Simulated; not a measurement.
## Geometry relaxation of Ca2PdO3 (part 1 of 2)

Ca2PdO3 (Immm, 6 atoms in the cell), computed with DFT PBEsol, scalar-relativistic, plane waves, PAW, no spin polarisation.

The structure was made by swapping elements on the sites of another compound; it need not be a known phase. It belongs to a series of runs on one base structure; here: Ba -> Ca on all its sites, cell and atoms relaxed. Figures and captions count atoms from 1; the log counts them from 0 in places.

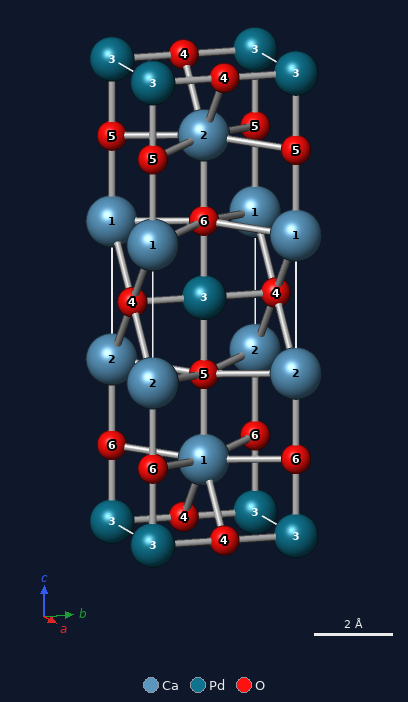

**Figure 1.** The structure as given in the input (ball-and-stick view of the cell 2 times as large as that of the calculation, set on its symmetry axes, seen slightly off an axis; atoms are numbered from 1 in the order of the input). An atom can appear more than once, as a periodic image.

### The input
```yaml
crystal:
  lattice:
    - [-1.6368897817, 1.9478642294, 6.0771609016]
    - [1.6368897817, -1.9478642294, 6.0771609016]
    - [1.6368897817, 1.9478642294, -6.0771609016]
  atoms:
    - { symbol: Ca, position: [0.649288265, 0.649288265, 0.0] }
    - { symbol: Ca, position: [0.350711735, 0.350711735, 0.0] }
    - { symbol: Pd, position: [0.0, 0.0, 0.0] }
    - { symbol: O, position: [0.5, 0.0, 0.5] }
    - { symbol: O, position: [0.8343569539, 0.8343569539, 0.0] }
    - { symbol: O, position: [0.1656430461, 0.1656430461, 0.0] }
basis:
  ecutwfc: 420
kpoints:
  mp_grid: { grid: [14, 14, 14] }
hamiltonian:
  xc: pbesol
scf:
  occupations: { method: gaussian, width: 0.01 }
output:
  forces: true
  stress: true
  eigenvalues: true
relax:
  adjacent_minimum: "off"
  f_tol: 0.01
  max_steps: 60
  cell: { stress_tol: 0.1 }
```

Hardware: 1 thread of Intel Xeon (Granite Rapids), 16 GiB of memory available, shared host.

Run as:
```bash
dft run input.yaml --threads 1 --pin off --max-ram 2560MiB --backend cpu --events-out ev --progress --plain --runs-dir out
```

### Log
```
basis.fft_grid_basis auto: the FFT boxes are laid along the combinations [[1, 0, 1], [0, 1, 1], [0, 0, 1]] of the cell's own vectors, 3.896, 3.274 and 6.588 Å long. The dense box has 27×24×45 points. Along the cell's own vectors, as sized, it would have 45×45×45, 3.12 times as many. Of the 8 symmetry operations that the crystal satisfies within crystal.symmetry.tolerance (time reversal apart; of a slab, those that keep its plane) the dense box along the cell's own vectors carries 8, and the one as laid loses 6 of those. basis.fft_grid_basis: typed keeps the cell's own vectors: state it where this run's energies or levels are differenced outside the engine with another run's, or held beside a run that keeps those vectors.
Engine: dft, x86_64-unknown-linux-gnu
Pseudopotentials: kind: paw
Pseudopotential: Ca, paw, valence charge 10, recommended cutoff 420 eV (normal), Ca.paw
Pseudopotential: Pd, paw, valence charge 18, recommended cutoff 420 eV (normal), Pd.paw
Pseudopotential: O, paw, valence charge 6, recommended cutoff 420 eV (normal), O.paw
Functional definition: PBEsol
  exchange = pbesol_x
  correlation = pbesol_c
Crystal: 6 atoms, lattice volume = 77.507 Å³
Basis set: ecut = 420 eV, 1531 PW (Γ), FFT grids on a1+a3, a2+a3, a3, exchange–correlation on 54×48×90 points (8 copies of the dense FFT grid, shifted against one another)
Bands: 34, of which v1, the nominal top of the filled ones, is band 28 counted from 1 (27 counted from 0)
Symmetry: 8 space group operations
Space group: Immm (ITA 71), of the structure as read, at distance tolerance 4.3e-5 Å
k-points: 428 of 2744
Non-local potential: Ca, projectors of the file, l = 0: 3, l = 1: 2, l = 2: 2
Non-local potential: Pd, projectors of the file, l = 0: 2, l = 1: 2, l = 2: 2, l = 3: 1
Non-local potential: O, projectors of the file, l = 0: 2, l = 1: 2, l = 2: 1
PAW form: soft (Blöchl's): semilocal exchange-correlation on the pseudo side does not see the compensation charge
PAW frozen core: Ca, regenerated for the run's functional, and the local potential with it (the file was generated under x = pbe(κ = 0.804, μ = 0.2195149727645171), c = pbe(β = 0.06672455060314922))
PAW frozen core: Pd, regenerated for the run's functional, and the local potential with it (the file was generated under x = pbe(κ = 0.804, μ = 0.2195149727645171), c = pbe(β = 0.06672455060314922))
PAW frozen core: O, regenerated for the run's functional, and the local potential with it (the file was generated under x = pbe(κ = 0.804, μ = 0.2195149727645171), c = pbe(β = 0.06672455060314922))
PAW one-centre angular grid: Ca, 110 points (default); XC on 64 Gauss nodes
PAW one-centre angular grid: Pd, 590 points (default); XC on 64 Gauss nodes
PAW one-centre angular grid: O, 110 points (default); XC on 64 Gauss nodes
Initial density: superposition of atomic densities (neutral atoms: chi_scale 0, normalization atom), corrected by the library's trained network
Initial wavefunctions: pseudopotential atomic-orbital guess
Functional: x = pbesol(κ = 0.804, μ = 0.12345679012345678), c = pbesol(β = 0.046)
SCF iter   1: F=—  HF=-12182.103561 eV  |F-HF|=—  |Δ(HF+E_count)|=         —  Δρ=1.48e-2  dr2=1.43e-1  ethr=1.77e-3  ⟨swp⟩=8.4  Hψ=69124  notcnv=0
preconditioner: auto → Resta (q_TF=auto, 2.584 Å⁻¹)  ε∞=4.8  [insulator: Δε(μ)=0.118 eV  Ē_g=14.342 eV  σ=0.010 eV  W_gap=1.00  n_scr=24 (ndim 8)  ℏωp=28.0 eV  f_vac=0.004  D(μ)=0.00/eV (n_scr^D=0)  ε∞_Penn≈4.8]
SCF iter   2: F=—  HF=-12182.066831 eV  |F-HF|=—  |Δ(HF+E_count)|=   3.67e-2  Δρ=4.09e-3  dr2=1.27e-2  ethr=2.55e-4  ⟨swp⟩=2.0  Hψ=24865  notcnv=0  defer=718
SCF iter   3: F=—  HF=-12182.064076 eV  |F-HF|=—  |Δ(HF+E_count)|=   2.75e-3  Δρ=1.21e-3  dr2=6.63e-4  ethr=2.26e-5  ⟨swp⟩=2.1  Hψ=21583  notcnv=0  defer=718
SCF iter   4: F=—  HF=-12182.064040 eV  |F-HF|=—  |Δ(HF+E_count)|=   3.65e-5  Δρ=2.83e-4  dr2=7.78e-5  ethr=1.18e-6  ⟨swp⟩=2.9  Hψ=26691  notcnv=0  defer=718
SCF iter   5: F=—  HF=-12182.064102 eV  |F-HF|=—  |Δ(HF+E_count)|=   6.21e-5  Δρ=8.11e-5  dr2=3.71e-6  ethr=1.39e-7  ⟨swp⟩=2.0  Hψ=20245  notcnv=0  defer=718
SCF iter   6: F=—  HF=-12182.064102 eV  |F-HF|=—  |Δ(HF+E_count)|=   5.29e-7  Δρ=2.11e-5  dr2=3.72e-7  ethr=6.63e-9  ⟨swp⟩=2.1  Hψ=25041  notcnv=0  defer=718
SCF iter   7: F=-12182.064102 eV  HF=-12182.064102 eV  |F-HF|=1.92e-8  |Δ(HF+E_count)|=   1.05e-7  Δρ=6.85e-6  dr2=3.86e-8  ethr=1.79e-10  ⟨swp⟩=9.1  Hψ=59905  notcnv=0
SCF 1 converged in 7 iterations: F = -12182.064102 eV  dr2 = 3.86e-8
  greatest PAW one-centre occupation: 0.999 electrons in one spin orbital (limit 2), on the Pd atom at site 2 (counted from 0), in its partial waves of l = 0
relax step   1: F+E_penalty+E_count = -12182.06410243 eV  Δ(F+E_penalty+E_count) = +0.000e0 eV  max|allowed force component| = 3.737e-3 eV/Å  Δτ_max = 0.0000 Å  P = -0.243 GPa  Ω = 77.507 Å³  (7 SCF iters, dr2 threshold 1.00e-7 eV, accepted)
Crystal: 6 atoms, lattice volume = 77.225 Å³
Basis set: ecut = 420 eV, 1523 PW (Γ), FFT grids on a1+a3, a2+a3, a3, exchange–correlation on 54×48×90 points (8 copies of the dense FFT grid, shifted against one another)
Initial density: handed on by an earlier stage of this run
Initial wavefunctions: those handed on with the density
iter 1 solved again at ethr=1.14e-6 eV; its pass at ethr=3.10e-3 eV (dr2=6.36e-4 eV) is discarded
SCF iter   1: F=—  HF=-12182.065279 eV  |F-HF|=—  |Δ(HF+E_count)|=         —  Δρ=6.89e-4  dr2=7.27e-4  ethr=1.14e-6  ⟨swp⟩=2.1  Hψ=75556  notcnv=0
preconditioner: auto → Resta (q_TF=auto, 2.586 Å⁻¹)  ε∞=4.8  [insulator: Δε(μ)=0.129 eV  Ē_g=14.413 eV  σ=0.010 eV  W_gap=1.00  n_scr=24 (ndim 8)  ℏωp=28.0 eV  f_vac=0.001  D(μ)=0.00/eV (n_scr^D=0)  ε∞_Penn≈4.8]
SCF iter   2: F=—  HF=-12182.065164 eV  |F-HF|=—  |Δ(HF+E_count)|=   1.16e-4  Δρ=2.95e-4  dr2=1.64e-4  ethr=1.14e-6  ⟨swp⟩=2.0  Hψ=16488  notcnv=0
SCF iter   3: F=—  HF=-12182.065186 eV  |F-HF|=—  |Δ(HF+E_count)|=   2.27e-5  Δρ=1.00e-4  dr2=2.07e-5  ethr=2.92e-7  ⟨swp⟩=2.1  Hψ=16533  notcnv=0
SCF iter   4: F=—  HF=-12182.065180 eV  |F-HF|=—  |Δ(HF+E_count)|=   6.00e-6  Δρ=3.69e-5  dr2=1.04e-6  ethr=3.69e-8  ⟨swp⟩=2.0  Hψ=19314  notcnv=0
iter 5 did not close the SCF: its close was put off for the readings that it lacked (scf_convergence_deferred on its scf_iter line)
SCF iter   5: F=-12182.065180 eV  HF=-12182.065180 eV  |F-HF|=1.84e-8  |Δ(HF+E_count)|=   3.75e-7  Δρ=9.59e-6  dr2=6.61e-8  ethr=1.85e-9  ⟨swp⟩=2.0  Hψ=26062  notcnv=0
SCF iter   6: F=-12182.065180 eV  HF=-12182.065180 eV  |F-HF|=3.00e-9  |Δ(HF+E_count)|=   6.95e-9  Δρ=2.86e-6  dr2=6.00e-9  ethr=1.18e-10  ⟨swp⟩=2.2  Hψ=44520  notcnv=0
SCF 2 converged in 6 iterations: F = -12182.065180 eV  dr2 = 6.00e-9
relax step   2: F+E_penalty+E_count = -12182.06517991 eV  Δ(F+E_penalty+E_count) = -1.077e-3 eV  max|allowed force component| = 7.178e-3 eV/Å  Δτ_max = 0.0010 Å  P = +0.082 GPa  Ω = 77.225 Å³  energy of the carried Pulay correction = +9.497e-4 eV  (6 SCF iters, dr2 threshold 3.41e-7 eV, accepted)
Crystal: 6 atoms, lattice volume = 77.319 Å³
iter 1 solved again at ethr=1.89e-7 eV; its pass at ethr=3.10e-3 eV (dr2=1.06e-4 eV) is discarded
SCF iter   1: F=—  HF=-12182.064915 eV  |F-HF|=—  |Δ(HF+E_count)|=         —  Δρ=2.93e-4  dr2=1.22e-4  ethr=1.89e-7  ⟨swp⟩=3.0  Hψ=73545  notcnv=0
preconditioner: auto → Resta (q_TF=auto, 2.585 Å⁻¹)  ε∞=4.8  [insulator: Δε(μ)=0.132 eV  Ē_g=14.416 eV  σ=0.010 eV  W_gap=1.00  n_scr=24 (ndim 8)  ℏωp=28.0 eV  f_vac=0.001  D(μ)=0.00/eV (n_scr^D=0)  ε∞_Penn≈4.8]
SCF iter   2: F=—  HF=-12182.064962 eV  |F-HF|=—  |Δ(HF+E_count)|=   4.71e-5  Δρ=1.26e-4  dr2=2.81e-5  ethr=1.89e-7  ⟨swp⟩=2.4  Hψ=23346  notcnv=0
SCF iter   3: F=—  HF=-12182.064956 eV  |F-HF|=—  |Δ(HF+E_count)|=   5.99e-6  Δρ=3.46e-5  dr2=2.34e-6  ethr=5.02e-8  ⟨swp⟩=2.7  Hψ=21619  notcnv=0
iter 4 did not close the SCF: its close was put off for the readings that it lacked (scf_convergence_deferred on its scf_iter line)
SCF iter   4: F=-12182.064955 eV  HF=-12182.064955 eV  |F-HF|=6.11e-8  |Δ(HF+E_count)|=   6.35e-7  Δρ=1.05e-5  dr2=9.97e-8  ethr=4.17e-9  ⟨swp⟩=2.0  Hψ=18305  notcnv=0
iter 5 did not close the SCF: its close was put off for the readings that it lacked (scf_convergence_deferred on its scf_iter line)
SCF iter   5: F=-12182.064955 eV  HF=-12182.064955 eV  |F-HF|=2.69e-9  |Δ(HF+E_count)|=   2.78e-8  Δρ=3.37e-6  dr2=8.40e-9  ethr=1.78e-10  ⟨swp⟩=2.0  Hψ=20390  notcnv=0
SCF iter   6: F=-12182.064955 eV  HF=-12182.064955 eV  |F-HF|=2.24e-10  |Δ(HF+E_count)|=  9.04e-10  Δρ=9.51e-7  dr2=6.67e-10  ethr=1.50e-11  ⟨swp⟩=1.8  Hψ=42782  notcnv=0
SCF 3 converged in 6 iterations: F = -12182.064955 eV  dr2 = 6.67e-10
relax step   3: F+E_penalty+E_count = -12182.06495541 eV  Δ(F+E_penalty+E_count) = +2.245e-4 eV  max|allowed force component| = 4.334e-3 eV/Å  Δτ_max = 0.0010 Å  P = -0.008 GPa  Ω = 77.319 Å³  energy of the carried Pulay correction = +6.276e-4 eV  (6 SCF iters, dr2 threshold 1.57e-7 eV, accepted)
Initial wavefunctions: pseudopotential atomic-orbital guess (no wavefunctions were taken with the density)
iter 1 solved again at ethr=1.31e-6 eV; its pass at ethr=3.10e-3 eV (dr2=7.35e-4 eV) is discarded
SCF iter   1: F=—  HF=-12182.064270 eV  |F-HF|=—  |Δ(HF+E_count)|=         —  Δρ=2.34e-5  dr2=8.08e-8  ethr=1.31e-6  ⟨swp⟩=3.2  Hψ=104075  notcnv=0
eigensolver tolerance schedule: the retry pair's looser diagonalisation over-reported the residual by 9093.75 of it (diagonalisation noise at an unbounded share of the residual, at the tolerance the schedule requests for it); recorded, not acted on — ethr = c·dr2/N_el stays at c = 1.0e-1
preconditioner: auto → Resta (q_TF=auto, 2.585 Å⁻¹)  ε∞=4.8  [insulator: Δε(μ)=0.132 eV  Ē_g=14.414 eV  σ=0.010 eV  W_gap=1.00  n_scr=24 (ndim 8)  ℏωp=28.0 eV  f_vac=0.001  D(μ)=0.00/eV (n_scr^D=0)  ε∞_Penn≈4.8]
SCF iter   2: F=—  HF=-12182.064337 eV  |F-HF|=—  |Δ(HF+E_count)|=   6.65e-5  Δρ=1.09e-5  dr2=1.48e-8  ethr=1.44e-10  ⟨swp⟩=2.9  Hψ=30539  notcnv=0
SCF iter   3: F=—  HF=-12182.064337 eV  |F-HF|=—  |Δ(HF+E_count)|=   2.01e-8  Δρ=4.49e-6  dr2=2.92e-9  ethr=2.65e-11  ⟨swp⟩=2.0  Hψ=21266  notcnv=0
SCF iter   4: F=—  HF=-12182.064337 eV  |F-HF|=—  |Δ(HF+E_count)|=   3.99e-9  Δρ=1.62e-6  dr2=4.91e-10  ethr=5.22e-12  ⟨swp⟩=2.1  Hψ=18881  notcnv=0
iter 5 did not close the SCF: its close was put off for the readings that it lacked (scf_convergence_deferred on its scf_iter line)
SCF iter   5: F=-12182.064337 eV  HF=-12182.064337 eV  |F-HF|=9.09e-12  |Δ(HF+E_count)|=  4.09e-10  Δρ=3.15e-7  dr2=2.68e-11  ethr=1.00e-12  ⟨swp⟩=2.6  Hψ=22754  notcnv=0
SCF iter   6: F=-12182.064337 eV  HF=-12182.064337 eV  |F-HF|=0.00e0  |Δ(HF+E_count)|=  1.64e-11  Δρ=4.55e-8  dr2=1.49e-12  ethr=1.00e-12  ⟨swp⟩=2.0  Hψ=41805  notcnv=0
SCF 4 converged in 6 iterations: F = -12182.064337 eV  dr2 = 1.49e-12
relax step   4: F+E_penalty+E_count = -12182.06433690 eV  Δ(F+E_penalty+E_count) = +6.185e-4 eV  max|allowed force component| = 4.361e-3 eV/Å  Δτ_max = 0.0000 Å  P = -0.021 GPa  Ω = 77.319 Å³  stress off target by 7.61e-2 GPa  SCF on the basis re-selected at this cell (its energy is not comparable with the rows above)  (6 SCF iters)
```

Time and hardware: the PBEsol cell relaxation behind this (6 atoms in its input) took 1.9 min (wall time) on one thread of Intel Xeon 6975P-C (Granite Rapids). The machine was shared with other jobs. The program was a development build.
